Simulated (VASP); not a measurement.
# ZnS: electron bands

Sphalerite (ZnS) (space group F4̄3m, No. 216); a = 5.409 Å. The bands below were calculated in VASP with the HSE06 functional (a plane-wave cutoff of 350 eV and 5 × 5 × 5 k-points). Dots are the computed points. Zero is the top of the valence band.

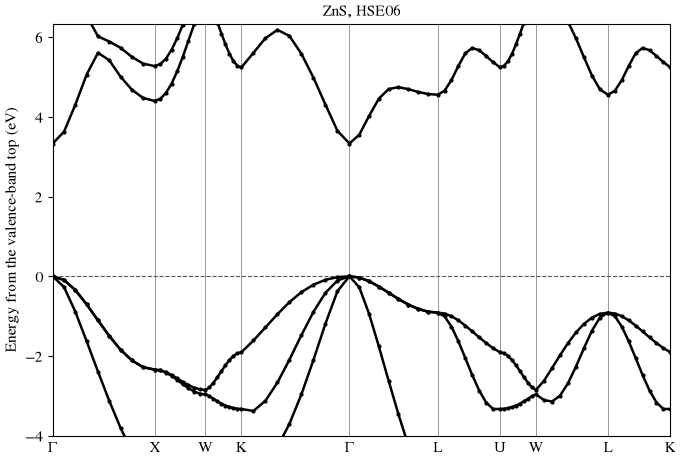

**Where on the path is the highest filled state?** At Γ.

**Where does the lowest empty state lie?** At Γ.

**Is the gap on this path direct, and how large is it?** Direct, 3.33 eV.

The run (VASP, SCF and bands, HSE06, ZnS, 2 atoms, k-mesh 5×5×5, cutoff 350 eV) took 2.7 min on 4 MPI ranks of Intel Xeon 6975P-C (Granite Rapids), shared host.
